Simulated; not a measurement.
# H6PtC2: what a guessed cell relaxes into

Where does this trial cell of H6PtC2 go when cell and atoms are let free?

Program: an electronic-structure code. Level of theory: DFT PBE, scalar-relativistic, plane waves, PAW. These are calculated values, not measurements.

**1. The system as given**

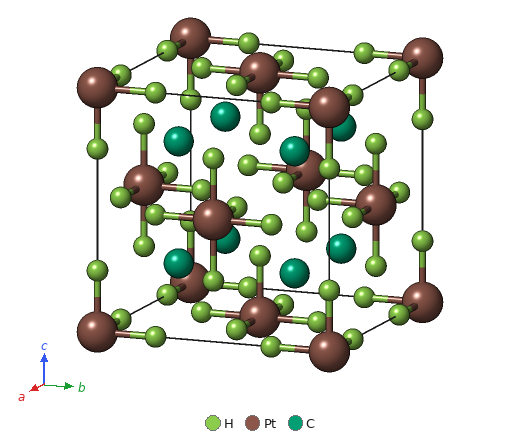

Start, viewed slightly off an axis; hydrogen green, platinum brown, carbon teal. Atoms on the faces are drawn again on the opposite ones. The cell drawn here is the conventional one.

As a file:

```
H Pt C
1.0
     0.00000    3.45483    3.45483
     3.45483    0.00000    3.45483
     3.45483    3.45483    0.00000
H Pt C
6 1 2
Direct
  0.25052 0.25052 0.74948
  0.74948 0.25052 0.74948
  0.25052 0.74948 0.74948
  0.74948 0.74948 0.25052
  0.25052 0.74948 0.25052
  0.74948 0.25052 0.25052
  0.00000 0.00000 0.00000
  0.75000 0.75000 0.75000
  0.25000 0.25000 0.25000
```

A structure generator made this guess: species swapped into a database cell of K2TeCl6 (Fm-3m, No. 225), with C on the K sites, Pt on the Te sites and H on the Cl sites. Its size is a rough estimate.

**2. Probe: one point on a coarse mesh**

File input.yaml:

```yaml
crystal:
  lattice:
    - [0.0, 3.45483287, 3.45483287]
    - [3.45483287, 0.0, 3.45483287]
    - [3.45483287, 3.45483287, 0.0]
  atoms:
    - { symbol: H, position: [0.250521, 0.250521, 0.749479] }
    - { symbol: H, position: [0.749479, 0.250521, 0.749479] }
    - { symbol: H, position: [0.250521, 0.749479, 0.749479] }
    - { symbol: H, position: [0.749479, 0.749479, 0.250521] }
    - { symbol: H, position: [0.250521, 0.749479, 0.250521] }
    - { symbol: H, position: [0.749479, 0.250521, 0.250521] }
    - { symbol: Pt, position: [0.0, 0.0, 0.0] }
    - { symbol: C, position: [0.75, 0.75, 0.75] }
    - { symbol: C, position: [0.25, 0.25, 0.25] }
basis:
  ecutwfc: 420
kpoints:
  mp_grid: { grid: [4, 4, 4] }
hamiltonian:
  xc: pbe
scf:
  occupations: { method: gaussian, width: 0.1 }
  lower_state_search: "off"
output:
  forces: true
  stress: true
  eigenvalues: true
```

Command:

```console
$ dft run input.yaml --threads 1 --pin off --max-ram 2560MiB --backend cpu --events-out ev --progress --plain --runs-dir out
```

What it wrote, shortened:

```text
[...]
SCF converged after 7 iterations
Free energy (F): -13104.022021 eV
[...]
E sigma→0 (E₀):  -13104.000602 eV
Entropy (-TS):   -0.042838 eV (-4.760 meV/atom)
Fermi energy:    4.818898 eV
[...]
--- Forces (eV/Å), atoms counted from 1 ---
  atom   1  H     -0.00000000     0.00000000    -0.52902547
  atom   2  H      0.00000000     0.52902547     0.00000000
  atom   3  H      0.52902547    -0.00000000     0.00000000
  atom   4  H     -0.00000000     0.00000000     0.52902547
  atom   5  H     -0.00000000    -0.52902547     0.00000000
  atom   6  H     -0.52902547     0.00000000     0.00000000
  atom   7  Pt    -0.00000000    -0.00000000     0.00000000
  atom   8  C     -0.00000000     0.00000000    -0.00000000
[...]
--- Stress (GPa, compression-positive) ---
      -12.895301       0.000000       0.000000
       -0.000000     -12.895301      -0.000000
       -0.000000       0.000000     -12.895301
  P = ⅓ Tr σ = -12.8953 GPa (-128.953 kbar)
--- Band table (eV; the first three rows and the last of 8) ---
  k-point 0: bands = ["-94.6871", "-48.8617", "-48.8617", "-48.8617", "-6.7295", "-3.8382", "-1.4093", "-1.4093", "0.4698", "0.4698", "0.4698", "0.5171", "2.4596", "2.4596", "2.4596", "4.4131", "4.4131", "4.4131", "4.5606", "4.5606", "4.5606", "9.2315", "9.7119", "9.7119", "15.9838"]
[...]
```

It took 1.6 s on 1 thread of Intel Xeon at 2.70GHz, shared host; peak memory 0.35 GiB.

Read-out: pressure -12.9 GPa, largest force 0.53 eV/Å, gap on this mesh none (metal). A guess like this is first relaxed loosely on the coarse mesh.

**3. Rough relaxation on the coarse mesh**

input.yaml: that of step 2 with these lines changed.

```diff
@@ -28 +28,6 @@
   eigenvalues: true
+relax:
+  adjacent_minimum: "off"
+  f_tol: 0.04
+  max_steps: 70
+  cell: { stress_tol: 0.4 }
```

Command:

```console
$ dft run input.yaml --threads 1 --pin off --max-ram 2560MiB --backend cpu --events-out ev --progress --plain --runs-dir out
```

What it wrote:

```text
Warning: RAYON_NUM_THREADS=1 ignored (pool sized by the plan → 1); use --threads N
Engine: dft, x86_64-unknown-linux-gnu
Pseudopotentials: kind: paw
Pseudopotential: H, paw, valence charge 1, recommended cutoff 420 eV (normal), H.paw
Pseudopotential: Pt, paw, valence charge 18, recommended cutoff 420 eV (normal), Pt.paw
Pseudopotential: C, paw, valence charge 4, recommended cutoff 420 eV (normal), C.paw
Functional definition: PBE
  parameter kappa = 0.804
  parameter beta = 0.06672455060314922
  exchange = pbe_x(kappa = kappa, mu = beta*pi^2/3)
  correlation = pbe_c(beta = beta)
Crystal: 9 atoms, lattice volume = 82.473 Å³
Basis set: ecut = 420 eV, 1639 PW (Γ), exchange–correlation on 72×72×72 points (8 copies of the dense FFT grid, shifted against one another)
Bands: 25, of which v1, the nominal top of the filled ones, is band 16 counted from 1 (15 counted from 0)
Symmetry: 48 space group operations
Space group: Fm-3m (ITA 225), of the structure as read, at distance tolerance 4.4e-5 Å
k-points: 8 of 64
Non-local potential: H, projectors of the file, l = 0: 2, l = 1: 1
Non-local potential: Pt, projectors of the file, l = 0: 3, l = 1: 2, l = 2: 2, l = 3: 1
Non-local potential: C, projectors of the file, l = 0: 2, l = 1: 2, l = 2: 1
PAW form: soft (Blöchl's): semilocal exchange-correlation on the pseudo side does not see the compensation charge
PAW one-centre angular grid: H, 110 points (default); XC on 64 Gauss nodes
PAW one-centre angular grid: Pt, 590 points (default); XC on 64 Gauss nodes
PAW one-centre angular grid: C, 110 points (default); XC on 64 Gauss nodes
Initial density: superposition of atomic densities (neutral atoms: chi_scale 0, normalization atom), corrected by the library's trained network
Initial wavefunctions: pseudopotential atomic-orbital guess
Functional: x = pbe(κ = 0.804, μ = 0.2195149727645171), c = pbe(β = 0.06672455060314922)
SCF iter   1: F=—  HF=-13104.033351 eV  |F-HF|=—  |Δ(HF+E_count)|=         —  Δρ=7.74e-3  dr2=9.20e-2  ethr=1.77e-3  ⟨swp⟩=5.8  Hψ=861  notcnv=0
preconditioner: auto → Kerker (q_TF=auto, 2.330 Å⁻¹)  [metal: Δε(μ)=0.078 eV  Ē_g=8.342 eV  σ=0.100 eV  W_gap=0.38  n_scr=14 (ndim 8)  ℏωp=20.0 eV  f_vac=0.000  D(μ)=8.27/eV (n_scr^D=112)]
SCF iter   2: F=—  HF=-13104.024549 eV  |F-HF|=—  |Δ(HF+E_count)|=   8.80e-3  Δρ=3.88e-3  dr2=2.38e-2  ethr=2.88e-4  ⟨swp⟩=1.0  Hψ=264  notcnv=0
SCF iter   3: F=—  HF=-13104.021859 eV  |F-HF|=—  |Δ(HF+E_count)|=   2.69e-3  Δρ=7.68e-4  dr2=5.58e-4  ethr=7.44e-5  ⟨swp⟩=1.4  Hψ=204  notcnv=0
SCF iter   4: F=—  HF=-13104.022000 eV  |F-HF|=—  |Δ(HF+E_count)|=   1.41e-4  Δρ=2.06e-4  dr2=6.11e-5  ethr=1.74e-6  ⟨swp⟩=2.9  Hψ=312  notcnv=0
SCF iter   5: F=—  HF=-13104.022017 eV  |F-HF|=—  |Δ(HF+E_count)|=   1.69e-5  Δρ=6.47e-5  dr2=8.19e-6  ethr=1.91e-7  ⟨swp⟩=2.4  Hψ=283  notcnv=0
SCF iter   6: F=—  HF=-13104.022021 eV  |F-HF|=—  |Δ(HF+E_count)|=   3.81e-6  Δρ=2.13e-5  dr2=6.82e-7  ethr=2.56e-8  ⟨swp⟩=2.0  Hψ=251  notcnv=0
SCF iter   7: F=-13104.022021 eV  HF=-13104.022021 eV  |F-HF|=1.31e-8  |Δ(HF+E_count)|=   6.84e-7  Δρ=5.14e-6  dr2=2.25e-8  ethr=3.13e-10  ⟨swp⟩=7.2  Hψ=819  notcnv=0
SCF 1 converged in 7 iterations: F = -13104.022021 eV  dr2 = 2.25e-8
relax step   1: F+E_penalty+E_count = -13104.02202137 eV  Δ(F+E_penalty+E_count) = +0.000e0 eV  max|allowed force component| = 5.290e-1 eV/Å  Δτ_max = 0.0000 Å  P = -12.895 GPa  Ω = 82.473 Å³  (7 SCF iters, dr2 threshold 1.00e-7 eV, accepted)
Crystal: 9 atoms, lattice volume = 71.009 Å³
Basis set: ecut = 420 eV, 1411 PW (Γ), exchange–correlation on 72×72×72 points (8 copies of the dense FFT grid, shifted against one another)
Initial density: handed on by an earlier stage of this run
Initial wavefunctions: those handed on with the density
iter 1 solved again at ethr=9.07e-4 eV; its pass at ethr=3.10e-3 eV (dr2=2.90e-1 eV) is discarded
SCF iter   1: F=—  HF=-13104.708183 eV  |F-HF|=—  |Δ(HF+E_count)|=         —  Δρ=1.69e-2  dr2=2.95e-1  ethr=9.07e-4  ⟨swp⟩=1.0  Hψ=1036  notcnv=0
preconditioner: auto → Kerker (q_TF=auto, 2.389 Å⁻¹)  [metal: Δε(μ)=0.056 eV  Ē_g=9.139 eV  σ=0.100 eV  W_gap=0.29  n_scr=14 (ndim 8)  ℏωp=21.6 eV  f_vac=0.000  D(μ)=8.30/eV (n_scr^D=112)]
SCF iter   2: F=—  HF=-13104.675271 eV  |F-HF|=—  |Δ(HF+E_count)|=   3.29e-2  Δρ=9.57e-3  dr2=9.02e-2  ethr=9.07e-4  ⟨swp⟩=1.0  Hψ=200  notcnv=0
SCF iter   3: F=—  HF=-13104.660466 eV  |F-HF|=—  |Δ(HF+E_count)|=   1.48e-2  Δρ=1.15e-3  dr2=8.94e-4  ethr=2.82e-4  ⟨swp⟩=1.5  Hψ=205  notcnv=0
SCF iter   4: F=—  HF=-13104.660547 eV  |F-HF|=—  |Δ(HF+E_count)|=   8.13e-5  Δρ=2.49e-4  dr2=2.67e-5  ethr=2.79e-6  ⟨swp⟩=2.8  Hψ=365  notcnv=0
SCF iter   5: F=—  HF=-13104.660555 eV  |F-HF|=—  |Δ(HF+E_count)|=   7.57e-6  Δρ=4.40e-5  dr2=1.86e-6  ethr=8.33e-8  ⟨swp⟩=2.5  Hψ=287  notcnv=0
SCF iter   6: F=-13104.660556 eV  HF=-13104.660556 eV  |F-HF|=1.68e-7  |Δ(HF+E_count)|=   7.40e-7  Δρ=1.35e-5  dr2=1.74e-7  ethr=2.81e-9  ⟨swp⟩=6.9  Hψ=781  notcnv=0
SCF 2 converged in 6 iterations: F = -13104.660556 eV  dr2 = 1.74e-7
relax step   2: F+E_penalty+E_count = -13104.66055598 eV  Δ(F+E_penalty+E_count) = -6.385e-1 eV  max|allowed force component| = 4.548e-1 eV/Å  Δτ_max = 0.0125 Å  P = -3.385 GPa  Ω = 71.009 Å³  energy of the carried Pulay correction = +1.750e-2 eV  (6 SCF iters, dr2 threshold 9.00e-7 eV, accepted)
Crystal: 9 atoms, lattice volume = 60.697 Å³
Basis set: ecut = 420 eV, 1243 PW (Γ), exchange–correlation on 72×72×72 points (8 copies of the dense FFT grid, shifted against one another)
iter 1 solved again at ethr=2.93e-3 eV; its pass at ethr=3.10e-3 eV (dr2=9.37e-1 eV) is discarded
SCF iter   1: F=—  HF=-13105.202668 eV  |F-HF|=—  |Δ(HF+E_count)|=         —  Δρ=2.84e-2  dr2=9.43e-1  ethr=2.93e-3  ⟨swp⟩=1.0  Hψ=1056  notcnv=0
preconditioner: auto → Kerker (q_TF=auto, 2.452 Å⁻¹)  [metal: Δε(μ)=0.023 eV  Ē_g=9.776 eV  σ=0.100 eV  W_gap=0.13  n_scr=14 (ndim 8)  ℏωp=23.3 eV  f_vac=0.000  D(μ)=8.77/eV (n_scr^D=136)]
SCF iter   2: F=—  HF=-13105.114731 eV  |F-HF|=—  |Δ(HF+E_count)|=   8.79e-2  Δρ=1.61e-2  dr2=3.12e-1  ethr=2.93e-3  ⟨swp⟩=1.0  Hψ=200  notcnv=0
SCF iter   3: F=—  HF=-13105.064391 eV  |F-HF|=—  |Δ(HF+E_count)|=   5.03e-2  Δρ=2.19e-3  dr2=6.23e-3  ethr=9.75e-4  ⟨swp⟩=2.0  Hψ=257  notcnv=0  defer=2
SCF iter   4: F=—  HF=-13105.063181 eV  |F-HF|=—  |Δ(HF+E_count)|=   1.21e-3  Δρ=5.98e-4  dr2=2.30e-4  ethr=1.95e-5  ⟨swp⟩=1.9  Hψ=272  notcnv=0  defer=2
SCF iter   5: F=—  HF=-13105.063175 eV  |F-HF|=—  |Δ(HF+E_count)|=   5.64e-6  Δρ=1.12e-4  dr2=9.16e-6  ethr=7.20e-7  ⟨swp⟩=2.1  Hψ=315  notcnv=0  defer=2
SCF iter   6: F=-13105.063176 eV  HF=-13105.063176 eV  |F-HF|=2.14e-8  |Δ(HF+E_count)|=   7.45e-7  Δρ=3.24e-5  dr2=5.41e-7  ethr=2.81e-9  ⟨swp⟩=7.2  Hψ=915  notcnv=0
SCF 3 converged in 6 iterations: F = -13105.063176 eV  dr2 = 5.41e-7
relax step   3: F+E_penalty+E_count = -13105.06317580 eV  Δ(F+E_penalty+E_count) = -4.026e-1 eV  max|allowed force component| = 5.006e-1 eV/Å  Δτ_max = 0.1114 Å  P = +1.175 GPa  Ω = 60.697 Å³  energy of the carried Pulay correction = +3.564e-2 eV  (6 SCF iters, dr2 threshold 9.00e-7 eV, accepted)
[... 13 lines left out ...]
relax step   4: F+E_penalty+E_count = -13105.28627167 eV  Δ(F+E_penalty+E_count) = -2.231e-1 eV  max|allowed force component| = 4.965e-1 eV/Å  Δτ_max = 0.1352 Å  P = +5.544 GPa  Ω = 53.050 Å³  energy of the carried Pulay correction = +5.088e-2 eV  (7 SCF iters, dr2 threshold 9.00e-7 eV, accepted)
[... 12 lines left out ...]
relax step   5: F+E_penalty+E_count = -13105.49531982 eV  Δ(F+E_penalty+E_count) = -2.090e-1 eV  max|allowed force component| = 3.800e-1 eV/Å  Δτ_max = 0.1177 Å  P = +3.353 GPa  Ω = 50.160 Å³  energy of the carried Pulay correction = +5.710e-2 eV  (6 SCF iters, dr2 threshold 9.00e-7 eV, accepted)
[... 12 lines left out ...]
relax step   6: F+E_penalty+E_count = -13105.22835575 eV  Δ(F+E_penalty+E_count) = +2.670e-1 eV  max|allowed force component| = 7.882e-1 eV/Å  Δτ_max = 0.1948 Å  P = +11.463 GPa  Ω = 45.721 Å³  energy of the carried Pulay correction = +6.717e-2 eV  (6 SCF iters, dr2 threshold 9.00e-7 eV, rejected (line search))
[... 12 lines left out ...]
relax step   7: F+E_penalty+E_count = -13105.53130732 eV  Δ(F+E_penalty+E_count) = -3.599e-2 eV  max|allowed force component| = 5.801e-2 eV/Å  Δτ_max = 0.0593 Å  P = -4.613 GPa  Ω = 51.557 Å³  energy of the carried Pulay correction = +5.406e-2 eV  (7 SCF iters, accepted)
[... 11 lines left out ...]
relax step   8: F+E_penalty+E_count = -13105.55811856 eV  Δ(F+E_penalty+E_count) = -2.681e-2 eV  max|allowed force component| = 6.509e-3 eV/Å  Δτ_max = 0.0075 Å  P = -0.561 GPa  Ω = 50.053 Å³  energy of the carried Pulay correction = +5.733e-2 eV  (6 SCF iters, dr2 threshold 9.00e-7 eV, accepted)
[... 13 lines left out ...]
relax step   9: F+E_penalty+E_count = -13105.55888541 eV  Δ(F+E_penalty+E_count) = -7.668e-4 eV  max|allowed force component| = 2.063e-4 eV/Å  Δτ_max = 0.0011 Å  P = +0.030 GPa  Ω = 49.849 Å³  energy of the carried Pulay correction = +5.778e-2 eV  (6 SCF iters, dr2 threshold 7.86e-7 eV, accepted)
Basis set: ecut = 420 eV, 941 PW (Γ), exchange–correlation on 60×60×60 points (8 copies of the dense FFT grid, shifted against one another)
Initial wavefunctions: pseudopotential atomic-orbital guess (no wavefunctions were taken with the density)
iter 1 solved again at ethr=1.74e-7 eV; its pass at ethr=3.10e-3 eV (dr2=5.56e-5 eV) is discarded
SCF iter   1: F=—  HF=-13105.538246 eV  |F-HF|=—  |Δ(HF+E_count)|=         —  Δρ=1.01e-3  dr2=6.31e-5  ethr=1.74e-7  ⟨swp⟩=3.0  Hψ=1290  notcnv=0
preconditioner: auto → none  [insulator: Δε(μ)=0.114 eV  Ē_g=10.613 eV  σ=0.100 eV  W_gap=0.55  n_scr=14 (ndim 8)  ℏωp=25.8 eV  f_vac=0.000  D(μ)=1.19/eV (n_scr^D=8)  ε∞_Penn≈6.9]
SCF iter   2: F=—  HF=-13105.538410 eV  |F-HF|=—  |Δ(HF+E_count)|=   1.64e-4  Δρ=4.99e-4  dr2=1.32e-5  ethr=1.74e-7  ⟨swp⟩=2.4  Hψ=334  notcnv=0
SCF iter   3: F=—  HF=-13105.538458 eV  |F-HF|=—  |Δ(HF+E_count)|=   4.84e-5  Δρ=4.26e-5  dr2=2.44e-7  ethr=4.12e-8  ⟨swp⟩=2.0  Hψ=297  notcnv=0
SCF iter   4: F=—  HF=-13105.538469 eV  |F-HF|=—  |Δ(HF+E_count)|=   1.12e-5  Δρ=5.60e-6  dr2=4.90e-9  ethr=7.63e-10  ⟨swp⟩=2.1  Hψ=300  notcnv=0
iter 5 did not close the SCF: its close was put off for the readings that it lacked (scf_convergence_deferred on its scf_iter line)
SCF iter   5: F=-13105.538469 eV  HF=-13105.538469 eV  |F-HF|=7.28e-11  |Δ(HF+E_count)|=   2.57e-9  Δρ=5.27e-7  dr2=1.10e-10  ethr=1.53e-11  ⟨swp⟩=2.6  Hψ=331  notcnv=0
SCF iter   6: F=-13105.538469 eV  HF=-13105.538469 eV  |F-HF|=1.82e-12  |Δ(HF+E_count)|=  9.09e-12  Δρ=6.41e-8  dr2=9.77e-13  ethr=1.00e-12  ⟨swp⟩=1.2  Hψ=434  notcnv=0
SCF 10 converged in 6 iterations: F = -13105.538469 eV  dr2 = 9.77e-13
relax step  10: F+E_penalty+E_count = -13105.53846930 eV  Δ(F+E_penalty+E_count) = +2.042e-2 eV  max|allowed force component| = 5.311e-3 eV/Å  Δτ_max = 0.0000 Å  P = -0.309 GPa  Ω = 49.849 Å³  stress off target by 3.09e-1 GPa  SCF on the basis re-selected at this cell (its energy is not comparable with the rows above)  (6 SCF iters)
basis re-selected at this cell: Δ(F+E_penalty+E_count) = +2.042e-2 eV, ΔP = -0.338 GPa vs the last step (what re-selecting the basis moved, of the pressure what is left beyond the Pulay correction that the steps carried, after the strain that the cell walked since its last selection, with what the two solves' SCF thresholds leave and, on support functions, any second-order correction that the steps lacked; it is no measure of the basis error at this ecutwfc). The dense FFT grid was sized anew with the basis: this SCF ran on 30×30×30 points, the steps before it on 36×36×36, so part of this shift can come from that change (see relax.cell in the input reference). This SCF's stress stands 3.09e-1 GPa from its target on what of the cell is left free (relax.cell.stress_tol is 4.00e-1 GPa) and its largest allowed force component is 5.31e-3 eV/Å (relax.f_tol is 4.00e-2 eV/Å): within both
SCF converged after 6 iterations
Free energy (F): -13105.538469 eV
Harris-Foulkes:  -13105.538469 eV  (|F-HF|=1.82e-12)
Internal energy: -13105.532545 eV  (E = F + TS)
E sigma→0 (E₀):  -13105.535507 eV
Entropy (-TS):   -0.005925 eV (-0.658 meV/atom)
Fermi energy:    11.610185 eV
--- Per-component energies (eV) ---
  E_band       = -303.187775
  E_kinetic    = 864.406575
  E_local      = -2433.752308  (includes V_loc(G=0)·N_el)
  E_nonlocal   = 263.033210
  E_hartree    = 892.752659
  E_xc         = -406.070093
  E_vxc        = -484.538002  (∫ρ·V_xc dr)
  E_paw        = -9649.504622  (= ΣΔE_a)
  E_vpaw       = -297.836711  (= ΣTr[D̂ρ^β])
  E_aug_tail   = -0.005823  (compensation charges beyond the density's cutoff)
  E_ewald      = -2636.392143
  E_smearing   = -0.005925  (= −TS)
  E_closure    = 0.000000  (closes the sum)
  Σ components = -13105.538469   (vs F -13105.538469, Δ=0.00e0)
--- Forces (eV/Å), atoms counted from 1 ---
  atom   1  H      0.00000000    -0.00000000    -0.00531109
  atom   2  H     -0.00000000     0.00531109    -0.00000000
  atom   3  H      0.00531109    -0.00000000    -0.00000000
  atom   4  H     -0.00000000     0.00000000     0.00531109
  atom   5  H      0.00000000    -0.00531109     0.00000000
  atom   6  H     -0.00531109     0.00000000     0.00000000
  atom   7  Pt     0.00000000    -0.00000000     0.00000000
  atom   8  C      0.00000000    -0.00000000     0.00000000
  atom   9  C      0.00000000     0.00000000    -0.00000000
  max |Σ_I F_I| component: 3.61e-17 eV/Å
--- Stress (GPa, compression-positive) ---
       -0.308742      -0.000000      -0.000000
       -0.000000      -0.308742      -0.000000
       -0.000000      -0.000000      -0.308742
  P = ⅓ Tr σ = -0.3087 GPa (-3.087 kbar)
--- Band table (eV; the first three rows and the last of 8) ---
  k-point 0: bands = ["-88.5999", "-42.7905", "-42.7905", "-42.7905", "-4.1356", "3.2912", "5.0294", "5.0294", "5.0294", "5.4139", "5.4139", "7.1809", "8.2888", "8.2888", "8.2888", "11.2953", "11.2953", "11.2953", "12.3598", "12.3598", "12.3598", "15.6299", "18.2638", "18.2638", "25.9346"]
  k-point 1: bands = ["-88.5999", "-42.7922", "-42.7908", "-42.7908", "-3.3535", "1.5488", "4.4284", "4.4284", "4.7473", "5.6331", "5.6331", "7.2520", "7.4730", "9.3387", "9.3387", "10.5973", "10.5973", "12.4304", "13.1475", "13.1475", "13.2130", "17.5940", "17.5940", "18.1752", "23.7746"]
  k-point 2: bands = ["-88.5999", "-42.7938", "-42.7910", "-42.7910", "-1.3559", "-1.0286", "3.8780", "3.8780", "4.2416", "5.5723", "6.5021", "6.5021", "8.3167", "8.3167", "9.4569", "11.6931", "11.6931", "12.4415", "14.4982", "14.4982", "15.0764", "15.8185", "15.8185", "18.7365", "23.7025"]
  k-point 7: bands = ["-88.5999", "-42.7927", "-42.7927", "-42.7918", "-0.0646", "0.1538", "0.1538", "2.5240", "5.6483", "6.2089", "6.2089", "6.8908", "7.2913", "9.6570", "9.6570", "10.6652", "12.1260", "13.4891", "13.7406", "14.4570", "14.4570", "16.3181", "16.3966", "23.2920", "23.2920"]
--- Relaxed structure (9 steps of the walk, 8 accepted, 1 SCFs on fresh bases) ---
  F+E_penalty+E_count = -13105.53846930 eV   max|allowed force component| = 5.311e-3 eV/Å   (the final SCF, on the basis selected at the relaxed cell)
  cell:  # Å, volume = 49.8495 Å³
    - [-3.2992533912998945e-33, 2.9210803698266004, 2.9210803698266004]
    - [2.9210803698266004, -3.35816863043025e-33, 2.9210803698266004]
    - [2.9210803698266004, 2.9210803698266004, 1.0365897479421964e-33]
  atoms:
    - { symbol: H, position: [0.3148792174441173, 0.3148792174441173, 0.6851207825558827] }
    - { symbol: H, position: [0.6851207825558828, 0.3148792174441172, 0.6851207825558827] }
    - { symbol: H, position: [0.3148792174441172, 0.6851207825558828, 0.6851207825558827] }
    - { symbol: H, position: [0.6851207825558828, 0.6851207825558828, 0.3148792174441172] }
    - { symbol: H, position: [0.3148792174441173, 0.6851207825558827, 0.3148792174441173] }
    - { symbol: H, position: [0.6851207825558827, 0.3148792174441173, 0.3148792174441173] }
    - { symbol: Pt, position: [-8.508060062877217e-19, 1.9805648015222386e-18, -1.39476394473399e-19] }
    - { symbol: C, position: [0.7500000000000001, 0.7500000000000001, 0.7500000000000001] }
    - { symbol: C, position: [0.25, 0.25, 0.25] }
```

Wall time 16 s (1 thread of Intel Xeon at 2.70GHz, shared host); peak memory 0.37 GiB.

The steps of the relaxation:

```
step  energy from step 1 (eV/cell)  largest force component (eV/Å)  pressure (GPa)  volume (Å³)
   1                        0.0000                          0.5290          -12.90        82.47
   2                       -0.6385                          0.4548           -3.39        71.01
   3                       -1.0412                          0.5006            1.18        60.70
   4                       -1.2643                          0.4965            5.54        53.05
   5                       -1.4733                          0.3800            3.35        50.16
   6                       -1.2063                          0.7882           11.46        45.72
   7                       -1.5093                          0.0580           -4.61        51.56
   8                       -1.5361                          0.0065           -0.56        50.05
   9                       -1.5369                          0.0002            0.03        49.85
  10                       -1.5164                          0.0053           -0.31        49.85
```

Step 1 is the start. Step 10 repeats the geometry before it on a plane-wave basis chosen anew for that cell, so its energy need not be comparable with the rows above. Step 6 was tried and not accepted.

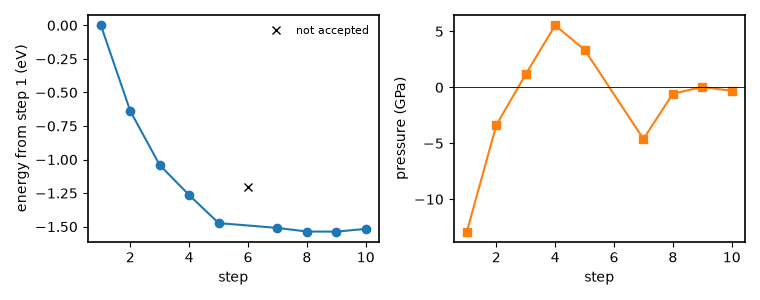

Energy and pressure along the relaxation.

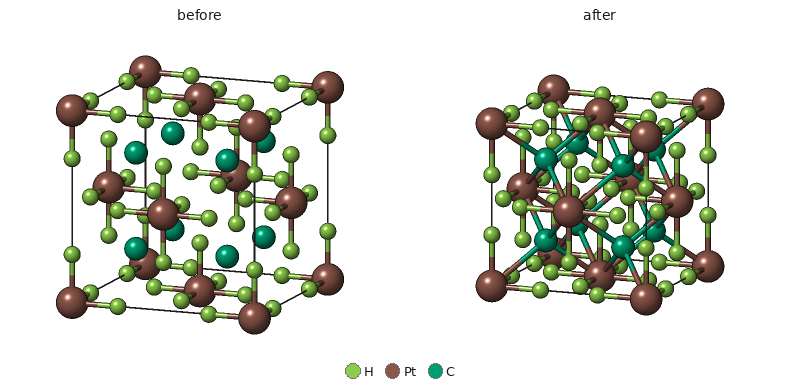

Before and after, at one scale.

Lengths and angles in the start's conventional setting:

|  | before | after | change |
| --- | --- | --- | --- |
| a (Å) | 6.910 | 5.842 | -15.4 % |
| b (Å) | 6.910 | 5.842 | -15.4 % |
| c (Å) | 6.910 | 5.842 | -15.4 % |
| volume (Å³/atom) | 9.16 | 5.54 | -39.6 % |
| shortest distance (Å) | 1.731 | 1.529 | -11.6 % |
| space group (0.01 Å) | Fm-3m | Fm-3m | same |

Forces and stress were held to the start's 48 operations: a distortion of lower symmetry was not tested.

(Continued in part 2 of 3.)
